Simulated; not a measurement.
# Bands of MgO₂ along high-symmetry lines

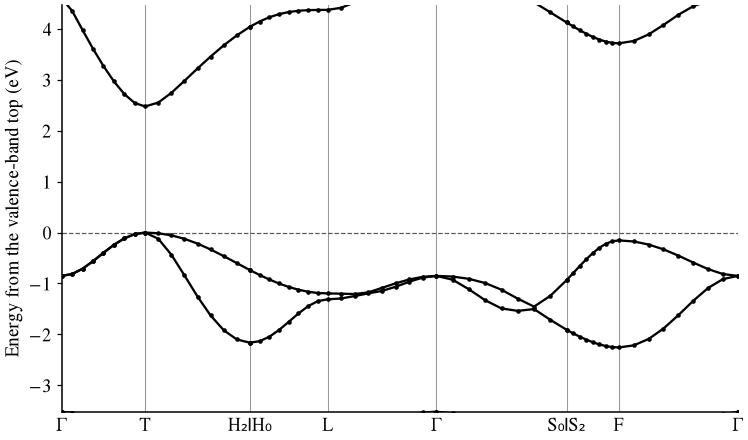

MgO₂, trigonal, space group R3̄m (No. 166), a = 3.168 Å and c = 10.372 Å. The bands below were computed with PBEsol (a plane-wave cutoff of 420 eV and 12 × 12 × 12 k-points). Dots are the computed points. Zero is the top of the valence band.

Both band edges lie at T on this path. The smallest gap on the path, 2.48 eV, is a vertical one to within 0.01 eV. The uppermost set of filled bands, two in number, spans 2.3 eV on these lines. PBEsol as a rule gives too small a gap, so the measured one is probably larger. The structure is taken as given: this run doesn't tell whether it is the form that the compound takes at room conditions.

```
point  highest filled (eV)  lowest empty (eV)  difference (eV)
    Γ                −0.85               4.60             5.45
    T                 0.00               2.48             2.48
   H₂                −0.74               4.04             4.77
   H₀                −0.74               4.04             4.77
    L                −1.19               4.37             5.57
   S₀                −0.94               4.13             5.06
   S₂                −0.94               4.13             5.06
    F                −0.15               3.71             3.87
```

Some of these levels lie outside the frame of the plot.

What the underlying runs cost (PBEsol, MgO2, 3 atoms, k-mesh 12×12×12, cutoff 420 eV), all on 2 threads of Arm Neoverse V1, shared host:

| run | dense mesh | wall time |
| --- | --- | --- |
| cell relaxation | – | 8.3 s |
| SCF, dense-mesh levels and bands, from a saved state | 15×15×15 | 6.1 s |
